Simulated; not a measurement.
**CaAl4O: one candidate of a structure search**

Where does this trial cell of CaAl4O go when cell and atoms are let free?

Method: DFT PBE, scalar-relativistic, plane waves, PAW.

## (1) The system as given

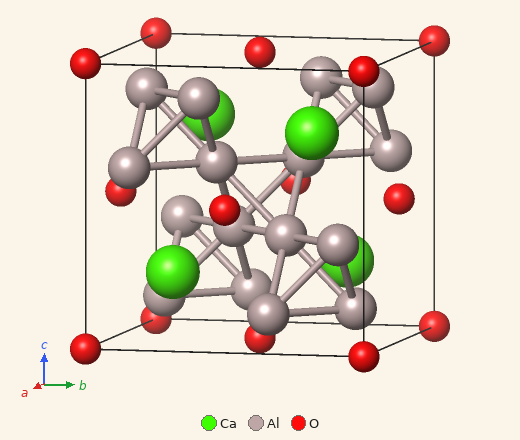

Start, viewed slightly off an axis; calcium green, aluminium light grey, oxygen red. Atoms on the faces are drawn again on the opposite ones. The cell drawn here is the conventional one.

Structure file:

```xyz
6
Lattice="0.0000 3.6012 3.6012 3.6012 0.0000 3.6012 3.6012 3.6012 0.0000" Properties=species:S:1:pos:R:3 pbc="T T T"
Ca    1.8006    1.8006    1.8006
Al    4.5015    4.5015    4.5015
Al    2.7008    4.5015    2.7008
Al    4.5015    2.7008    2.7008
Al    2.7008    2.7008    4.5015
O     0.0000    0.0000    0.0000
```

The cell is invented: species swapped into a database cell of YbNi4Au (F-43m, No. 216), with Ca on the Yb sites, Al on the Ni sites and O on the Au sites. The dimensions are guesses.

## (2) A first look at the guess

File input.yaml:

```yaml
crystal:
  lattice:
    - [0.0, 3.60115392, 3.60115392]
    - [3.60115392, 0.0, 3.60115392]
    - [3.60115392, 3.60115392, 0.0]
  atoms:
    - { symbol: Ca, position: [0.25, 0.25, 0.25] }
    - { symbol: Al, position: [0.625008, 0.625008, 0.625008] }
    - { symbol: Al, position: [0.625008, 0.124976, 0.625008] }
    - { symbol: Al, position: [0.124976, 0.625008, 0.625008] }
    - { symbol: Al, position: [0.625008, 0.625008, 0.124976] }
    - { symbol: O, position: [0.0, 0.0, 0.0] }
basis:
  ecutwfc: 420
kpoints:
  mp_grid: { grid: [4, 4, 4] }
hamiltonian:
  xc: pbe
scf:
  occupations: { method: gaussian, width: 0.1 }
  lower_state_search: "off"
output:
  forces: true
  stress: true
  eigenvalues: true
```

Started as:

```sh
> dft run input.yaml --threads 1 --pin off --max-ram 2560MiB --backend cpu --events-out ev --progress --plain --runs-dir out
```

The program printed, shortened:

```text
Warning: RAYON_NUM_THREADS=1 ignored (pool sized by the plan → 1); use --threads N
[...]
Pseudopotentials: kind: paw
Pseudopotential: Ca, paw, valence charge 10, recommended cutoff 420 eV (normal), Ca.paw
Pseudopotential: Al, paw, valence charge 3, recommended cutoff 420 eV (normal), Al.paw
Pseudopotential: O, paw, valence charge 6, recommended cutoff 420 eV (normal), O.paw
Functional definition: PBE
[...]
Crystal: 6 atoms, lattice volume = 93.402 Å³
Basis set: ecut = 420 eV, 1837 PW (Γ), exchange–correlation on 72×72×72 points (8 copies of the dense FFT grid, shifted against one another)
Bands: 20, of which v1, the nominal top of the filled ones, is band 14 counted from 1 (13 counted from 0)
Symmetry: 24 space group operations
[...]
  atom   1  Ca     0.00000000    -0.00000000     0.00000000
  atom   2  Al    -0.16446619    -0.16446619    -0.16446619
  atom   3  Al     0.16446619    -0.16446619     0.16446619
  atom   4  Al    -0.16446619     0.16446619     0.16446619
  atom   5  Al     0.16446619     0.16446619    -0.16446619
  atom   6  O     -0.00000000     0.00000000     0.00000000
[...]
--- Stress (GPa, compression-positive) ---
       18.750056       0.000000      -0.000000
       -0.000000      18.750056       0.000000
       -0.000000       0.000000      18.750056
  P = ⅓ Tr σ = 18.7501 GPa (187.501 kbar)
--- Band table (eV; the first three rows and the last of 8) ---
  k-point 0: bands = ["-31.8137", "-12.9614", "-12.9614", "-12.9614", "-8.4237", "-1.4230", "3.8320", "4.6547", "4.6547", "4.6547", "6.7115", "6.7115", "6.7115", "7.6598", "7.6598", "7.6598", "7.8232", "7.8232", "10.9327", "14.0313"]
[...]
```

Run time: 3.1 s. Hardware: 1 thread of Intel Xeon at 2.50GHz (Skylake/Cascade Lake), shared host; peak memory 0.33 GiB.

From the probe: pressure 18.8 GPa, largest force 0.28 eV/Å, gap on this mesh none (metal). A cheap, loose relaxation comes first.

## (3) Spin check on a coarse mesh

input.yaml, as its differences from that of step 2:

```diff
@@ -11,3 +11,3 @@
     - { symbol: Al, position: [0.625008, 0.625008, 0.124976] }
-    - { symbol: O, position: [0.0, 0.0, 0.0] }
+    - { symbol: O, position: [0.0, 0.0, 0.0], spin: 1.0 }
 basis:
@@ -25 +25,4 @@
   eigenvalues: true
+  populations: true
+magnetization:
+  spin_polarized: true
```

Started as:

```sh
> dft run input.yaml --threads 1 --pin off --max-ram 2560MiB --backend cpu --events-out ev --progress --plain --runs-dir out
```

The program printed, shortened:

```text
[...]
SCF converged after 16 iterations
Magnetization: 0.3013 μB (14.1506 up, 13.8494 down)
Absolute magnetization: 0.3027 μB (∫|ρ↑−ρ↓|, with the PAW one-centre terms)
Spin contamination: 0.0007 ħ² per cell (⟨S²⟩ above its minimum at these occupations)
[...]
--- Löwdin populations: 6 sites ---
  site symbol       q [e]    m [muB]
     0     Ca      8.2112     0.0017
     1     Al      3.1033     0.0434
     2     Al      3.1033     0.0434
     3     Al      3.1033     0.0434
     4     Al      3.1033     0.0434
     5      O      6.7636     0.1034
  spilling = 0.021861 (of n_electrons = 28.000000)
```

It took 14 s on 1 thread of Intel Xeon at 2.50GHz (Skylake/Cascade Lake), shared host; peak memory 0.35 GiB.

Site by site:

```csv
atom,moment in the atom's sphere (μB),Löwdin electrons
Ca1,0.03,8.21
Al2,0.02,3.10
Al3,0.02,3.10
Al4,0.02,3.10
Al5,0.02,3.10
O6,0.10,6.76
```

The Löwdin counts miss 0.61 of the 28 electrons, which the atomic orbitals do not span, so they are no charges.

The same cell is solved with trial moments on O. The largest site moment that stays is 0.10 μB and the cell's total 0.30 μB. The workflow keeps spin only above 0.25 μB on a site, so the next run goes without spin, although a moment survived, so a magnetic state may lie a little lower.

[end of part 1 of 3]
